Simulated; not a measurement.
# ε₂ of KF: PBE, r²SCAN and PBEsol compared

Carobbiite (KF), cubic, space group Fm3̄m (No. 225), a = 5.344 Å. The same cell was run with PBE, r²SCAN and PBEsol on 12 × 12 × 12 k-points with the bands interpolated in between, for independent particles. The plot shows ε₂.

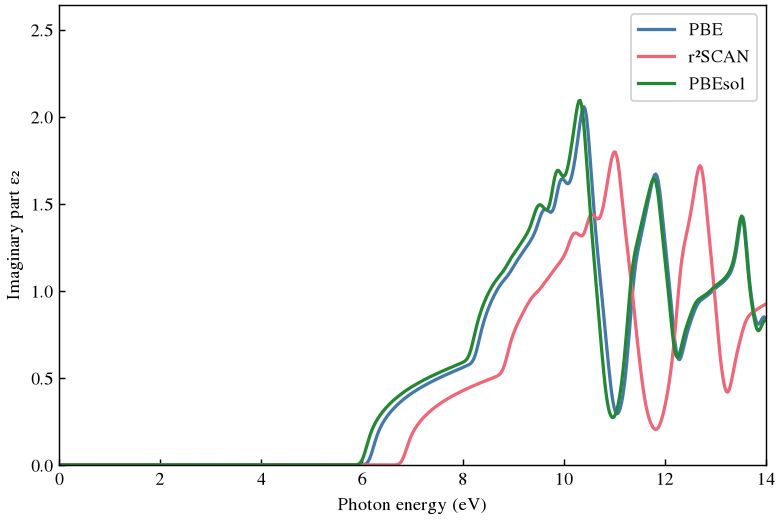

| functional | smallest vertical gap (eV) | ε∞ | one peak of ε₂ (eV) |
| --- | --- | --- | --- |
| PBE | 6.18 | 2.11 | 10.4 |
| r²SCAN | 6.83 | 2.01 | 11.0 |
| PBEsol | 6.05 | 2.13 | 10.3 |

r²SCAN opens the widest vertical gap, 6.83 eV, 0.78 eV more than PBEsol, and has the lowest ε∞. No excitons are included, and in a crystal with so wide a gap they dominate the measured onset. Local fields are left out. All of these functionals as a rule give too small a gap.

Unless a measurement is named, the values are calculated.

Wall times of the underlying runs (SCF, optical response and bands, KF, 2 atoms, k-mesh 7×7×7, dense mesh 12×12×12), all on 4 threads of Arm Neoverse V1, shared host:

| level | cutoff | wall time |
| --- | --- | --- |
| PBEsol | 420 eV | 4.3 s |
| r2SCAN | 500 eV | 9 s |
| PBE | 420 eV | 4.4 s |
